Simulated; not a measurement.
## Geometry relaxation of CaAg2Ge2 (part 1 of 2)

The run: geometry relaxation of CaAg2Ge2 (10 atoms in the cell). Method and program: DFT r2SCAN, scalar-relativistic, plane waves, PAW, no spin polarisation.

The structure derives from an entry of the Crystallography Open Database. It belongs to a series of runs on one base structure; here: strain along c alone, the other axes held, atoms relaxed: -1.5 %. Figures and captions count atoms from 1; the log counts them from 0 in places.

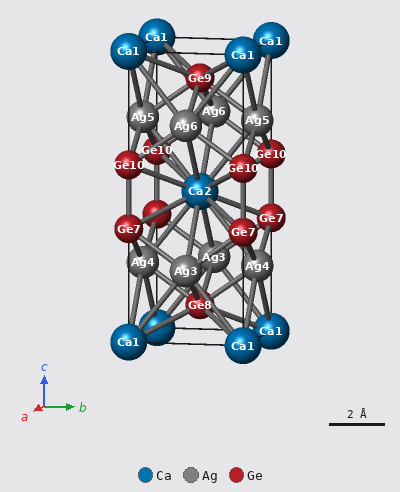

**Figure 1.** The starting structure (ball-and-stick view of the cell of the calculation, seen slightly off an axis; atoms are numbered from 1 in the order of the input). An atom can appear more than once, as a periodic image.

Key numbers

```tsv
quantity	value
outcome	converged
space group (tolerance 0.01 Å)	I4/mmm (139)
electrons treated	152
free energy	−51273.9414 eV
Fermi energy	12.216 eV
gap on the k-point mesh	none (metallic)
pressure	1.24 GPa
final volume	200.61 Å³
largest force (length of the vector) at the end	under 0.001 eV/Å
final cell	a = 4.319 Å, b = 4.319 Å, c = 10.753 Å, α = 90.00°, β = 90.00°, γ = 90.00°
hardware	1 thread of Arm Neoverse V2, 24 GiB of memory available, shared host
wall time	3.9 min
peak memory	1.2 GiB
```

Notes

Warnings of the run: the SCF threshold is looser than advised for the printed stress.

Input file
```yaml
crystal:
  lattice:
    - [4.3193427336, 0.0, 0.0]
    - [0.0, 4.3193427336, 0.0]
    - [0.0, 0.0, 10.7526381401]
  atoms:
    - { symbol: Ca, position: [0.0, 0.0, 0.0] }
    - { symbol: Ca, position: [0.5, 0.5, 0.5] }
    - { symbol: Ag, position: [0.0, 0.5, 0.25] }
    - { symbol: Ag, position: [0.5, 0.0, 0.25] }
    - { symbol: Ag, position: [0.5, 0.0, 0.75] }
    - { symbol: Ag, position: [0.0, 0.5, 0.75] }
    - { symbol: Ge, position: [0.0, 0.0, 0.3902758957] }
    - { symbol: Ge, position: [0.5, 0.5, 0.1097241043] }
    - { symbol: Ge, position: [0.5, 0.5, 0.8902758957] }
    - { symbol: Ge, position: [0.0, 0.0, 0.6097241043] }
basis:
  ecutwfc: 500
kpoints:
  mp_grid: { grid: [8, 8, 4] }
hamiltonian:
  xc: r2scan
scf:
  occupations: { method: gaussian, width: 0.1 }
output:
  forces: true
  stress: true
  eigenvalues: true
relax:
  adjacent_minimum: "off"
  f_tol: 0.008
  max_steps: 40
```

Launch command:
```bash
dft run input.yaml --threads 1 --pin off --max-ram 2560MiB --backend cpu --events-out ev --progress --plain --runs-dir out
```

Log
```
Warning: output.stress: scf.convergence.dr2_threshold = 6.4e-8 eV (the default of a walk held to its f_tol) is looser than the 1e-9 eV advised for a printed stress (1e-10 eV for each atom of the cell: 10). What an SCF threshold leaves in a stress goes as its square root, and in the free energy as the threshold itself, and one threshold admits the most on a small cell: of the crystals measured, under no hybrid functional and no lock of the moments, on runs that ended without the residual-converged pass, on stresses that held no estimate of that error, the worst erred by over 100 MPa in a component at 1e-7 eV an atom and by under 5 at 1e-10. Every solve of this run answers to scf.convergence.dr2_threshold, and the tensor of one is reported: a single SCF on the reported geometry and on this run's grids (its basis.xc_grid and basis.ecutrho_ratio typed), with scf.convergence.dr2_threshold at 1e-9 eV or tighter, prints it and tightens no other solve. Else set scf.convergence.dr2_threshold to 1e-9 eV or tighter. The threshold is an SCF's pass mark: one that does not reach it within its budget of iterations ends unconverged, or closes short of it on a stop that the run arms, and scf.convergence.dr2_threshold's page says what that costs each kind of run
Engine: dft, aarch64-unknown-linux-gnu
Pseudopotentials: kind: paw
Pseudopotential: Ca, paw, valence charge 10, recommended cutoff 500 eV (meta_gga), Ca.paw
Pseudopotential: Ag, paw, valence charge 19, recommended cutoff 500 eV (meta_gga), Ag.paw
Pseudopotential: Ge, paw, valence charge 14, recommended cutoff 500 eV (meta_gga), Ge.paw
Functional definition: r2SCAN
  parameter k0 = 0.174
  parameter k1 = 0.065
  parameter a1 = 4.9479
  exchange = r2scan_x(k0 = k0, k1 = k1, a1 = a1)
  correlation = r2scan_c
Crystal: 10 atoms, lattice volume = 200.609 Å³
Basis set: ecut = 500 eV, 5063 PW (Γ), exchange–correlation on 128×128×320 points (64 copies of the dense FFT grid, shifted against one another)
Bands: 92, of which v1, the nominal top of the filled ones, is band 76 counted from 1 (75 counted from 0)
Symmetry: 32 space group operations
Space group: I4/mmm (ITA 139), of the structure as read, at distance tolerance 5.9e-5 Å
k-points: 45 of 256
Non-local potential: Ca, projectors of the file, l = 0: 3, l = 1: 2, l = 2: 2
Non-local potential: Ag, projectors of the file, l = 0: 3, l = 1: 2, l = 2: 2, l = 3: 1
Non-local potential: Ge, projectors of the file, l = 0: 2, l = 1: 2, l = 2: 3, l = 3: 1
PAW form: soft (Blöchl's): semilocal exchange-correlation on the pseudo side does not see the compensation charge
PAW frozen core: Ca, regenerated for the run's functional (the file was generated under x = pbe(κ = 0.804, μ = 0.2195149727645171), c = pbe(β = 0.06672455060314922))
PAW frozen core: Ag, regenerated for the run's functional (the file was generated under x = pbe(κ = 0.804, μ = 0.2195149727645171), c = pbe(β = 0.06672455060314922))
PAW frozen core: Ge, regenerated for the run's functional (the file was generated under x = pbe(κ = 0.804, μ = 0.2195149727645171), c = pbe(β = 0.06672455060314922))
PAW one-centre angular grid: Ca, 302 points (default); XC on 160 Gauss nodes
PAW one-centre angular grid: Ag, 590 points (default); XC on 160 Gauss nodes
PAW one-centre angular grid: Ge, 590 points (default); XC on 160 Gauss nodes
Initial density: superposition of atomic densities (neutral atoms: chi_scale 0, normalization atom), corrected by the library's trained network
Initial wavefunctions: pseudopotential atomic-orbital guess
Functional: x = r2scan, c = r2scan; τ floored in thin density (d = 2e-4 eV/Å³)
SCF iter   1: F=—  HF=-51273.866311 eV  |F-HF|=—  |Δ(HF+E_count)|=         —  Δρ=8.51e-3  dr2=1.91e-1  dr2_τ=1.83e-2  ethr=1.77e-3  ⟨swp⟩=7.4  Hψ=16161  notcnv=0  defer=91
preconditioner: auto → Kerker (q_TF=auto, 2.605 Å⁻¹)  [metal: Δε(μ)=0.048 eV  Ē_g=17.664 eV  σ=0.100 eV  W_gap=0.27  n_scr=56 (ndim 8)  ℏωp=28.2 eV  f_vac=0.000  D(μ)=3.84/eV (n_scr^D=18)]
SCF iter   2: F=—  HF=-51273.951392 eV  |F-HF|=—  |Δ(HF+E_count)|=   8.51e-2  Δρ=4.15e-3  dr2=5.91e-2  dr2_τ=1.94e-3  ethr=1.25e-4  ⟨swp⟩=2.0  Hψ=7680  notcnv=0  defer=420
SCF iter   3: F=—  HF=-51273.943307 eV  |F-HF|=—  |Δ(HF+E_count)|=   8.08e-3  Δρ=2.00e-3  dr2=1.91e-2  dr2_τ=2.41e-4  ethr=3.89e-5  ⟨swp⟩=2.0  Hψ=4218  notcnv=0  defer=420
SCF iter   4: F=—  HF=-51273.939408 eV  |F-HF|=—  |Δ(HF+E_count)|=   3.90e-3  Δρ=6.76e-4  dr2=1.56e-3  dr2_τ=6.99e-5  ethr=1.25e-5  ⟨swp⟩=2.0  Hψ=5168  notcnv=0  defer=420
SCF iter   5: F=—  HF=-51273.939342 eV  |F-HF|=—  |Δ(HF+E_count)|=   6.61e-5  Δρ=2.99e-4  dr2=2.28e-4  dr2_τ=8.33e-6  ethr=1.03e-6  ⟨swp⟩=2.0  Hψ=6713  notcnv=0  defer=420
SCF iter   6: F=—  HF=-51273.939324 eV  |F-HF|=—  |Δ(HF+E_count)|=   1.85e-5  Δρ=1.11e-4  dr2=2.72e-5  dr2_τ=1.47e-6  ethr=1.50e-7  ⟨swp⟩=2.0  Hψ=6360  notcnv=0  defer=420
SCF iter   7: F=—  HF=-51273.939333 eV  |F-HF|=—  |Δ(HF+E_count)|=   8.77e-6  Δρ=3.12e-5  dr2=2.78e-6  dr2_τ=6.94e-8  ethr=1.79e-8  ⟨swp⟩=2.0  Hψ=6437  notcnv=0  defer=420
SCF iter   8: F=-51273.939334 eV  HF=-51273.939334 eV  |F-HF|=2.22e-8  |Δ(HF+E_count)|=   1.06e-6  Δρ=8.08e-6  dr2=1.38e-7  dr2_τ=9.90e-9  ethr=1.05e-9  ⟨swp⟩=10.2  Hψ=18947  notcnv=0
SCF 1 converged in 8 iterations: F = -51273.939334 eV  dr2 = 1.38e-7
  greatest PAW one-centre occupation: 1.000 electrons in one spin orbital (limit 2), on the Ag atom at site 5 (counted from 0), in its partial waves of l = 1
relax step   1: F+E_penalty+E_count = -51273.93933361 eV  Δ(F+E_penalty+E_count) = +0.000e0 eV  max|allowed force component| = 1.434e-1 eV/Å  Δτ_max = 0.0000 Å  (8 SCF iters, dr2 threshold 1.60e-6 eV, accepted)
Initial density: handed on by an earlier stage of this run
Initial wavefunctions: those handed on with the density
iter 1 solved again at ethr=1.01e-7 eV; its pass at ethr=3.10e-3 eV (dr2=1.53e-4 eV) is discarded
SCF iter   1: F=—  HF=-51273.940665 eV  |F-HF|=—  |Δ(HF+E_count)|=         —  Δρ=3.78e-4  dr2=1.54e-4  dr2_τ=4.99e-4  ethr=1.01e-7  ⟨swp⟩=2.0  Hψ=11475  notcnv=0  defer=353
preconditioner: auto → Kerker (q_TF=auto, 2.605 Å⁻¹)  [metal: Δε(μ)=0.045 eV  Ē_g=17.433 eV  σ=0.100 eV  W_gap=0.25  n_scr=56 (ndim 8)  ℏωp=28.2 eV  f_vac=0.000  D(μ)=3.79/eV (n_scr^D=18)]
SCF iter   2: F=—  HF=-51273.941236 eV  |F-HF|=—  |Δ(HF+E_count)|=   5.71e-4  Δρ=2.18e-4  dr2=4.82e-5  dr2_τ=1.46e-6  ethr=1.01e-7  ⟨swp⟩=2.0  Hψ=5440  notcnv=0  defer=353
SCF iter   3: F=—  HF=-51273.941242 eV  |F-HF|=—  |Δ(HF+E_count)|=   6.30e-6  Δρ=5.86e-5  dr2=1.12e-5  dr2_τ=2.03e-7  ethr=3.17e-8  ⟨swp⟩=2.0  Hψ=5071  notcnv=0  defer=353
SCF iter   4: F=—  HF=-51273.941241 eV  |F-HF|=—  |Δ(HF+E_count)|=   9.38e-7  Δρ=2.22e-5  dr2=1.83e-6  dr2_τ=1.20e-8  ethr=7.34e-9  ⟨swp⟩=2.0  Hψ=5162  notcnv=0  defer=353
SCF iter   5: F=-51273.941241 eV  HF=-51273.941241 eV  |F-HF|=1.11e-7  |Δ(HF+E_count)|=   1.65e-7  Δρ=8.31e-6  dr2=2.34e-7  dr2_τ=9.12e-9  ethr=8.46e-10  ⟨swp⟩=8.2  Hψ=14751  notcnv=0
SCF 2 converged in 5 iterations: F = -51273.941241 eV  dr2 = 2.34e-7
relax step   2: F+E_penalty+E_count = -51273.94124078 eV  Δ(F+E_penalty+E_count) = -1.907e-3 eV  max|allowed force component| = 3.556e-2 eV/Å  Δτ_max = 0.0054 Å  (5 SCF iters, dr2 threshold 1.29e-6 eV, accepted)
SCF iter   1: F=—  HF=-51273.941164 eV  |F-HF|=—  |Δ(HF+E_count)|=         —  Δρ=1.28e-4  dr2=1.98e-5  dr2_τ=5.57e-5  ethr=1.13e-7  ⟨swp⟩=2.2  Hψ=7774  notcnv=0  defer=1
preconditioner: auto → Kerker (q_TF=auto, 2.605 Å⁻¹)  [metal: Δε(μ)=0.037 eV  Ē_g=17.434 eV  σ=0.100 eV  W_gap=0.20  n_scr=56 (ndim 8)  ℏωp=28.2 eV  f_vac=0.000  D(μ)=3.80/eV (n_scr^D=18)]
SCF iter   2: F=—  HF=-51273.941369 eV  |F-HF|=—  |Δ(HF+E_count)|=   2.05e-4  Δρ=7.29e-5  dr2=6.34e-6  dr2_τ=1.79e-7  ethr=1.30e-8  ⟨swp⟩=2.0  Hψ=6181  notcnv=0  defer=1
SCF iter   3: F=—  HF=-51273.941369 eV  |F-HF|=—  |Δ(HF+E_count)|=   5.57e-7  Δρ=2.12e-5  dr2=1.70e-6  dr2_τ=2.57e-8  ethr=4.17e-9  ⟨swp⟩=2.0  Hψ=5007  notcnv=0  defer=1
SCF iter   4: F=—  HF=-51273.941369 eV  |F-HF|=—  |Δ(HF+E_count)|=   1.72e-7  Δρ=8.37e-6  dr2=2.77e-7  dr2_τ=1.74e-9  ethr=1.12e-9  ⟨swp⟩=2.0  Hψ=5155  notcnv=0  defer=1
SCF iter   5: F=-51273.941369 eV  HF=-51273.941369 eV  |F-HF|=1.53e-8  |Δ(HF+E_count)|=   2.38e-8  Δρ=3.19e-6  dr2=3.30e-8  dr2_τ=1.25e-9  ethr=5.20e-11  ⟨swp⟩=7.3  Hψ=14091  notcnv=0
SCF 3 converged in 5 iterations: F = -51273.941369 eV  dr2 = 3.30e-8
relax step   3: F+E_penalty+E_count = -51273.94136902 eV  Δ(F+E_penalty+E_count) = -1.282e-4 eV  max|allowed force component| = 4.183e-4 eV/Å  Δτ_max = 0.0018 Å  (5 SCF iters, accepted)
iter 1 solved again at ethr=2.17e-11 eV; its pass at ethr=3.10e-3 eV (dr2=3.30e-8 eV) is discarded
SCF iter   1: F=—  HF=-51273.941369 eV  |F-HF|=—  |Δ(HF+E_count)|=         —  Δρ=3.19e-6  dr2=3.30e-8  dr2_τ=1.25e-9  ethr=2.17e-11  ⟨swp⟩=1.0  Hψ=11515  notcnv=0
preconditioner: auto → Kerker (q_TF=auto, 2.605 Å⁻¹)  [metal: Δε(μ)=0.037 eV  Ē_g=17.434 eV  σ=0.100 eV  W_gap=0.21  n_scr=56 (ndim 8)  ℏωp=28.2 eV  f_vac=0.000  D(μ)=3.80/eV (n_scr^D=18)]
SCF iter   2: F=-51273.941369 eV  HF=-51273.941369 eV  |F-HF|=7.36e-9  |Δ(HF+E_count)|=   2.18e-9  Δρ=1.61e-6  dr2=1.80e-8  dr2_τ=1.67e-10  ethr=2.17e-11  ⟨swp⟩=3.0  Hψ=11160  notcnv=0
SCF 4 converged in 2 iterations: F = -51273.941369 eV  dr2 = 1.80e-8
```

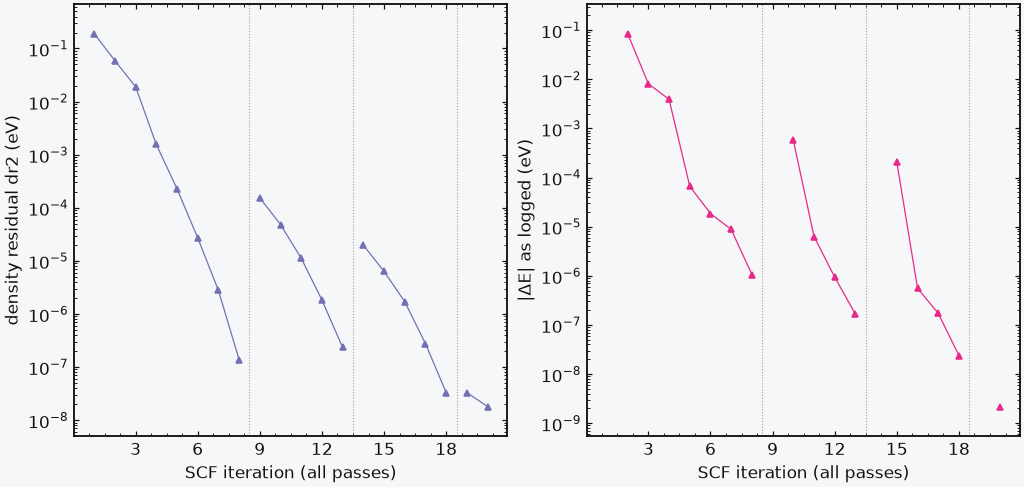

**Figure 2.** Convergence of the self-consistent field: density residual dr2 and size of the energy change against the SCF iteration. Dotted lines part the SCF passes that the log prints in full.

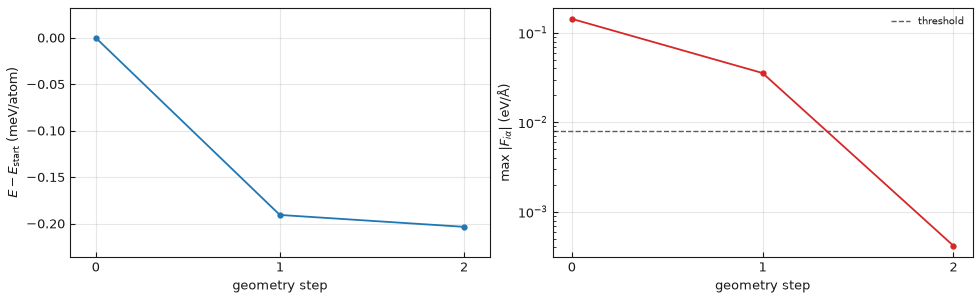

**Figure 3.** Progress of the relaxation, step by step (the first geometry is step 0 here and step 1 in the log). The largest moves, 0.007 Å, are those of Ge7, Ge8, Ge9 and Ge10. Ca and Ag stay in place. The lattice vectors keep their values. Among the contacts that change: Ge7–Ge10 2.360 → 2.374 Å, Ag3–Ge7 2.634 → 2.630 Å. The space group stays I4/mmm (No. 139). After 2 geometry steps the energy has fallen by 0.2 meV per atom. Largest force component: 0.14 eV/Å at the start, 0.00042 eV/Å at the end. (Atoms are counted from 1 in the order of the input.)

```
SCF converged after 2 iterations
Free energy (F): -51273.941369 eV
Harris-Foulkes:  -51273.941369 eV  (|F-HF|=7.36e-9)
Internal energy: -51273.922356 eV  (E = F + TS)
E sigma→0 (E₀):  -51273.931862 eV
Entropy (-TS):   -0.019013 eV (-1.901 meV/atom)
Fermi energy:    12.215533 eV
--- Per-component energies (eV) ---
  E_band       = -2063.138227
  E_kinetic    = 3111.850447
  E_local      = -22334.112263  (includes V_loc(G=0)·N_el)
  E_nonlocal   = 2125.703392
  E_hartree    = 9880.367620
  E_xc         = -1267.130628
  E_vxc        = -1718.475247  (∫ρ·V_xc dr)
  E_paw        = -25548.123186  (= ΣΔE_a)
  E_vpaw       = -3124.955829  (= ΣTr[D̂ρ^β])
  E_aug_tail   = 0.000274  (compensation charges beyond the density's cutoff)
  E_vtau       = 116.120555  (kinetic-family band-sum trace: ∫τ·v_τ [+ j·A + Jᵃ·Aᵃ] dr)
  E_ewald      = -17235.656374
  E_core_change = -6.821637  (= ΣΔE_core)
  E_smearing   = -0.019013  (= −TS)
  E_closure    = 0.000000  (closes the sum)
  Σ components = -51273.941369   (vs F -51273.941369, Δ=0.00e0)
```
